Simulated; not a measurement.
# Thermal expansion of TiC

TiC in the cubic space group Fm3̄m, a = 4.293 Å. Computed with PBEsol phonons from the program in the quasi-harmonic approximation.

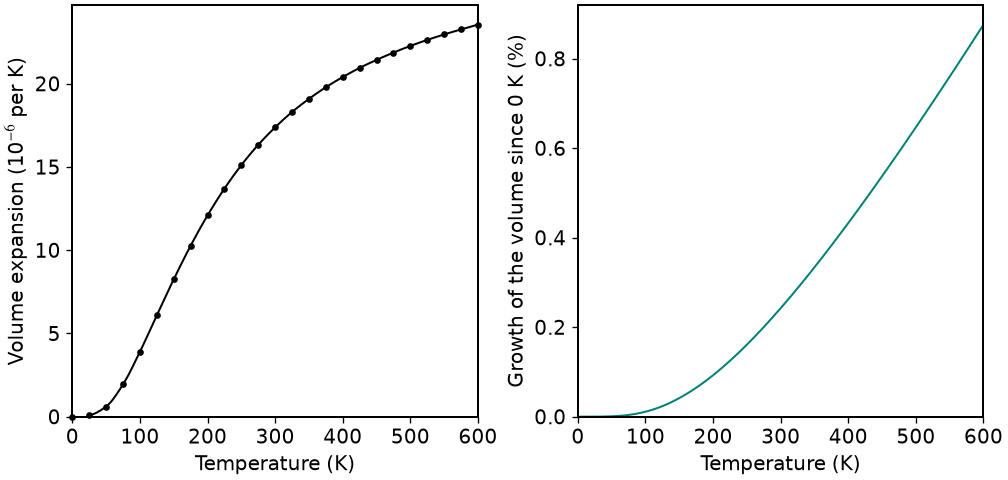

At 300 K the volume grows by 17.4 × 10⁻⁶ per kelvin, which is 5.8 × 10⁻⁶ for a length. From 0 to 600 K the volume grows by 0.88 % in all. These are quasi-harmonic values: phonons at several volumes, no other anharmonic effects.

The run (DFPT phonons, PBEsol, TiC, 2 atoms, k-mesh 16×16×16, cutoff 420 eV, q-mesh 4×4×4) took 2 min on 8 threads of Arm Neoverse V1, shared host.
